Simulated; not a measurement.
# Single-point calculation, with input and output: C

The run: single-point calculation of C (P-1, 2 atoms in the cell). Method and program: DFT, r2SCAN, plane waves, PAW, no spin polarisation.

The structure derives from a Materials Project entry. Some settings of this run were made unusual or wrong on purpose.

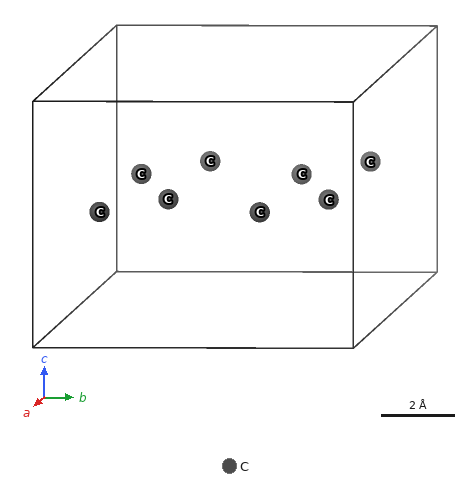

The structure as given in the input (ball-and-stick view of the 2 × 2 repeat of the cell, with the vacuum cut short, seen slightly off an axis).

Input file:
```yaml
crystal:
  lattice:
    - [4.69679487, -0.04483286, -0.00259991]
    - [-2.38722383, 4.00624972, -0.1672143]
    - [-0.00902346, -0.67533665, 16.05655555]
  atoms:
    - { symbol: C, position: [0.3336049286, 0.6715485934, 0.0001409606] }
    - { symbol: C, position: [0.6663950714, 0.3284514066, -0.0001409606] }
basis:
  ecutwfc: 500
kpoints:
  mp_grid: { grid: [18, 18, 4] }
hamiltonian:
  xc: r2scan
scf:
  occupations: { method: gaussian, width: 0.15 }
  max_iter: 100
output:
  forces: true
  eigenvalues: true
  stress: true
```

Launched with:
```bash
dft run input.yaml --threads 2 --pin off --max-ram 5120MiB --backend cpu --events-out ev --progress --plain --runs-dir out
```

The program's output:
```
Engine: dft, x86_64-unknown-linux-gnu
Pseudopotentials: kind: paw
Pseudopotential: C, paw, valence charge 4, recommended cutoff 500 eV (meta_gga), C.paw
Functional definition: r2SCAN
  parameter k0 = 0.174
  parameter k1 = 0.065
  parameter a1 = 4.9479
  exchange = r2scan_x(k0 = k0, k1 = k1, a1 = a1)
  correlation = r2scan_c
Crystal: 2 atoms, lattice volume = 299.875 Å³
Basis set: ecut = 500 eV, 7661 PW (Γ), exchange–correlation on 144×144×480 points (64 copies of the dense FFT grid, shifted against one another)
Bands: 8, of which v1, the nominal top of the filled ones, is band 4 counted from 1 (3 counted from 0)
Symmetry: 2 space group operations
Space group: P-1 (ITA 2), of the structure as read, at distance tolerance 6.7e-5 Å
k-points: 652 of 1296
Non-local potential: C, projectors of the file, l = 0: 2, l = 1: 2, l = 2: 1
PAW form: soft (Blöchl's): semilocal exchange-correlation on the pseudo side does not see the compensation charge
PAW frozen core: C, regenerated for the run's functional (the file was generated under x = pbe(κ = 0.804, μ = 0.2195149727645171), c = pbe(β = 0.06672455060314922))
PAW one-centre angular grid: C, 302 points (default); XC on 239 of its mesh's 2573 points in the sphere
Initial density: superposition of atomic densities (neutral atoms: chi_scale 0, normalization atom), corrected by the library's trained network
Initial wavefunctions: pseudopotential atomic-orbital guess
Functional: x = r2scan, c = r2scan; τ floored in thin density (d = 2e-4 eV/Å³)
SCF iter   1: F=—  HF=-488.577414 eV  |F-HF|=—  |Δ(HF+E_count)|=         —  Δρ=2.86e-3  dr2=1.91e-2  dr2_τ=1.81e-2  ethr=1.77e-3  ⟨swp⟩=3.9  Hψ=30620  notcnv=0
preconditioner: auto → LDOS  [metal: Δε(μ)=0.004 eV  Ē_g=6.267 eV  σ=0.150 eV  W_gap=0.02  n_scr=6 (ndim 8)  ℏωp=6.1 eV  f_vac=0.732  D(μ)=4.51/eV (n_scr^D=24)  β→1.0]
SCF iter   2: F=—  HF=-488.598469 eV  |F-HF|=—  |Δ(HF+E_count)|=   2.11e-2  Δρ=1.12e-3  dr2=2.39e-3  dr2_τ=1.05e-4  ethr=2.38e-4  ⟨swp⟩=2.9  Hψ=15492  notcnv=0
SCF iter   3: F=—  HF=-488.599864 eV  |F-HF|=—  |Δ(HF+E_count)|=   1.39e-3  Δρ=2.62e-4  dr2=2.64e-4  dr2_τ=7.64e-6  ethr=2.99e-5  ⟨swp⟩=2.5  Hψ=8071  notcnv=0
SCF iter   4: F=—  HF=-488.600066 eV  |F-HF|=—  |Δ(HF+E_count)|=   2.02e-4  Δρ=1.57e-4  dr2=8.58e-5  dr2_τ=8.57e-7  ethr=3.30e-6  ⟨swp⟩=2.5  Hψ=8138  notcnv=0
SCF iter   5: F=—  HF=-488.600073 eV  |F-HF|=—  |Δ(HF+E_count)|=   6.86e-6  Δρ=6.30e-5  dr2=1.43e-5  dr2_τ=1.47e-7  ethr=1.07e-6  ⟨swp⟩=2.5  Hψ=8111  notcnv=0
SCF iter   6: F=—  HF=-488.600073 eV  |F-HF|=—  |Δ(HF+E_count)|=   1.27e-7  Δρ=1.36e-5  dr2=4.79e-7  dr2_τ=5.26e-9  ethr=1.79e-7  ⟨swp⟩=2.6  Hψ=8085  notcnv=0
SCF iter   7: F=-488.600074 eV  HF=-488.600074 eV  |F-HF|=2.02e-8  |Δ(HF+E_count)|=   4.62e-7  Δρ=2.84e-6  dr2=2.33e-8  dr2_τ=5.45e-10  ethr=1.25e-9  ⟨swp⟩=5.0  Hψ=26109  notcnv=0
SCF 1 converged in 7 iterations: F = -488.600074 eV  dr2 = 2.33e-8
  greatest PAW one-centre occupation: 0.772 electrons in one spin orbital (limit 2), on the C atom at site 1 (counted from 0), in its partial waves of l = 0
```

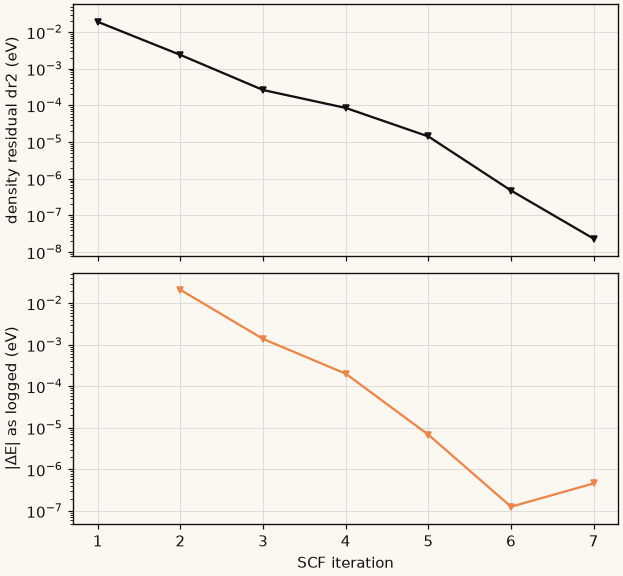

Convergence of the self-consistent field: density residual dr2 and size of the energy change against the SCF iteration. The residual falls at every step.

```
SCF converged after 7 iterations
Free energy (F): -488.600074 eV
Harris-Foulkes:  -488.600074 eV  (|F-HF|=2.02e-8)
Internal energy: -488.547279 eV  (E = F + TS)
E sigma→0 (E₀):  -488.573676 eV
Entropy (-TS):   -0.052795 eV (-26.398 meV/atom)
Fermi energy:    -5.234876 eV
--- Per-component energies (eV) ---
  E_band       = -79.432949
  E_kinetic    = 135.611815
  E_local      = -901.723157  (includes V_loc(G=0)·N_el)
  E_nonlocal   = 56.397338
  E_hartree    = 370.294188
  E_xc         = -79.723225
  E_vxc        = -110.489451  (∫ρ·V_xc dr)
  E_paw        = -196.932854  (= ΣΔE_a)
  E_vpaw       = -7.096786  (= ΣTr[D̂ρ^β])
  E_aug_tail   = -0.000000  (compensation charges beyond the density's cutoff)
  E_vtau       = 7.278081  (kinetic-family band-sum trace: ∫τ·v_τ [+ j·A + Jᵃ·Aᵃ] dr)
  E_ewald      = 127.578165
  E_core_change = -0.049547  (= ΣΔE_core)
  E_smearing   = -0.052795  (= −TS)
  E_closure    = -0.000000  (closes the sum)
  Σ components = -488.600074   (vs F -488.600074, Δ=0.00e0)
--- Forces (eV/Å), atoms counted from 1 ---
  atom   1  C     -0.21263022     0.28874685    -0.00859603
  atom   2  C      0.21263022    -0.28874685     0.00859603
  max |Σ_I F_I| component: 0.00e0 eV/Å
--- Stress (GPa, compression-positive) ---
       -3.612619      -0.216000       0.012084
       -0.216000      -4.205202       0.178823
        0.012084       0.178823      -0.007552
  P = ⅓ Tr σ = -2.6085 GPa (-26.085 kbar)
--- Band table (eV; the first three rows and the last of 652) ---
  k-point 0: bands = ["-15.2603", "-12.3551", "-5.9536", "-5.7207", "-5.7038", "-3.6207", "-3.2076", "-2.8482"]
  k-point 1: bands = ["-15.2603", "-12.3551", "-5.9536", "-5.7207", "-5.7038", "-3.6207", "-3.2076", "-2.8482"]
  k-point 2: bands = ["-15.2603", "-12.3551", "-5.9536", "-5.7207", "-5.7038", "-3.6207", "-3.2076", "-2.8482"]
  k-point 651: bands = ["-14.5980", "-13.4229", "-6.3430", "-5.2706", "-5.1106", "-4.2820", "-3.1971", "-2.1195"]
```

Outcome:

| quantity | value |
| --- | --- |
| outcome | converged |
| space group (tolerance 0.01 Å) | P-1 (2) |
| electrons treated | 8 |
| free energy | −488.6001 eV |
| Fermi energy | −5.235 eV |
| gap on the k-point mesh | none (metallic) |
| pressure | −2.61 GPa |
| largest force (length of the vector) | 0.359 eV/Å |
| hardware | 2 threads of Intel Xeon (Granite Rapids), 12 GiB of memory available, shared host |
| wall time | 36 s (CPU time 70 s) |
| peak memory | 2.7 GiB |

What went wrong:

A setting was made wrong on purpose: a lattice typed in bohr (`crystal.lattice`). Numbers in bohr are read as ångström, so the cell is 1.89 times too large and the atoms hardly bond. The run converged all the same; its numbers are those of the faulty input and shouldn't be used.
